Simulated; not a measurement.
# B on the Al site in AlCuCl₄: how the atoms around it move

B on the Al site in AlCuCl₄, a crystal with space group P4̄2c: charge state −1, in a supercell of 48 atoms whose total spin moment was set to 1 μB. The atoms were relaxed with PBEsol.

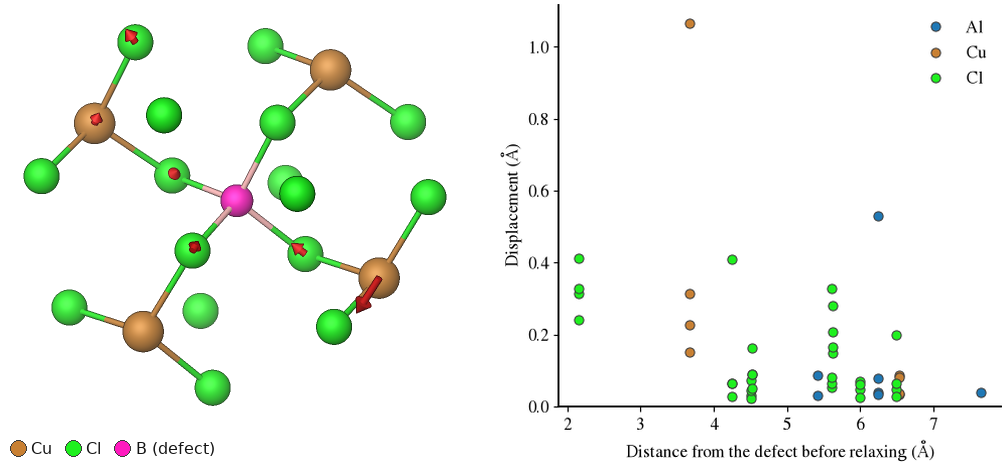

Left: the surroundings of the defect before relaxing, with arrows that show the displacements. Right: how far each other atom moves.

The nearest neighbours of the B atom are four Cl. Their distance from it shrinks from 2.16 to 1.86 Å on average. B itself leaves the site's centre by 0.11 Å. The largest displacement of another atom is 1.07 Å; beyond 5.4 Å, half the shortest distance between a defect and its periodic image, no atom moves by more than 0.53 Å.

The run (relaxation of atoms, PBEsol, spin-polarised, Al7Cu8BCl32, 48 atoms, charge -1, k-mesh 1×1×1, cutoff 420 eV) took 9.7 min on 4 threads of Arm Neoverse V2, shared host.
